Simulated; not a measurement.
Consider GdPd3, space group Pm-3m.

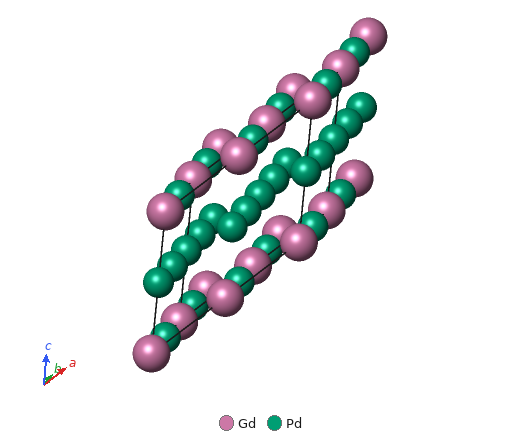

The structure (gadolinium pink, palladium teal). 1×2×1 cells are drawn. Some periodic images of atoms are drawn too.

```xyz
8
Lattice="8.1600 0.0000 0.0000 4.0800 4.0800 0.0000 4.0800 0.0000 4.0800" Properties=species:S:1:pos:R:3 pbc="T T T"
Gd    0.0000    0.0000    0.0000
Gd    4.0800    0.0000    0.0000
Pd    8.1600    2.0400    2.0400
Pd    4.0800    2.0400    2.0400
Pd    2.0400    0.0000    2.0400
Pd    6.1200    0.0000    2.0400
Pd    2.0400    2.0400    0.0000
Pd    6.1200    2.0400    0.0000
```

Computed with an electronic-structure code: PBE with U = 6 eV on Gd f; plane-wave spin-polarised DFT, collinear, default PAW files, self-consistent single point. Settings: cutoff 420 eV, 5×10×10 k-mesh, Fermi-Dirac occupations, smearing width 0.05 eV, search for lower states off, initial order antiferro q=(1/2,1/2,1/2) +-, supercell matrix ([2, 0, 0], [1, 1, 0], [1, 0, 1]), start orbitals atoms, starting moments 7 -7 0 0 0 0 0 0 μB. Functional: PBE with U = 6 eV on Gd f. The cell is a database entry; whether it is the phase that this substance takes at low temperature was not checked, so the results belong to this structure alone. The program's own search for lower states was off in the run that this rests on. The 4f shell is half filled, so it carries no orbital moment to first order.

The database entry behind the starting cell differs from later determinations by our own check (about 0.3 % short), so it need not match the best structure at ambient conditions.

Q: Predict the site moment.

By Hund's rule a half-filled 4f shell holds seven parallel spins, so Gd carries about 7 μB. Opposed moments of equal size cancel, so the cell has no net moment. Symmetry leaves 2 kinds of site among the 8 atoms, and equivalent atoms carry values of equal size. Of the site moment by atom, the largest in size is 7.02 μB, on Gd1.

Site moment by atom:

```tsv
atom	site moment (μB)
Gd1	7.02
Gd2	-7.02
Pd3	0.00
Pd4	0.00
Pd5	0.00
Pd6	0.00
Pd7	0.00
Pd8	0.00
```

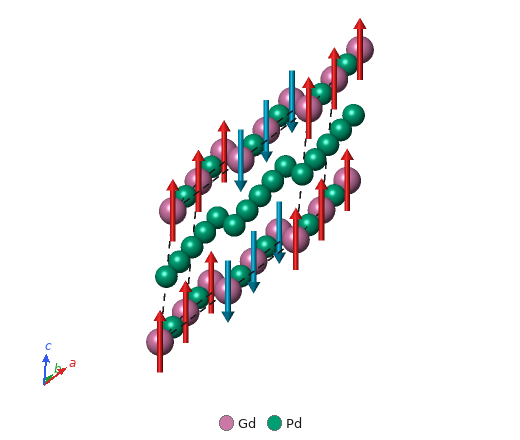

Site moment as arrows, the longest 7.02 μB. Up and down stand for the sign. Arrows give size and sign along the axis of quantisation, drawn up and down the page. The two directions have two colours. 1×2×1 cells are drawn.

Cost of the run (SCF, PBE+U, spin-polarised, GdPd3, 8 atoms, k-mesh 5×10×10, cutoff 420 eV): 20 s of wall time on 2 threads of Arm Neoverse V1, shared host.

[Logs and program files are shortened in this print: banners, set-up blocks, solver, clock and traceback lines can be left out without a mark of their own.]

[Logs are printed without paths, hosts, clocks, repeated set-up lines and the standing remarks that a program may print on its own settings, such as how far it seeks lower states.]

[Hosts, paths, dates, database ids (printed as entryN), source tags and the programs' standing remarks are cut or masked in the printed files.]

[Where a cell is said to come from a database of computed structures, the database is the Materials Project.]
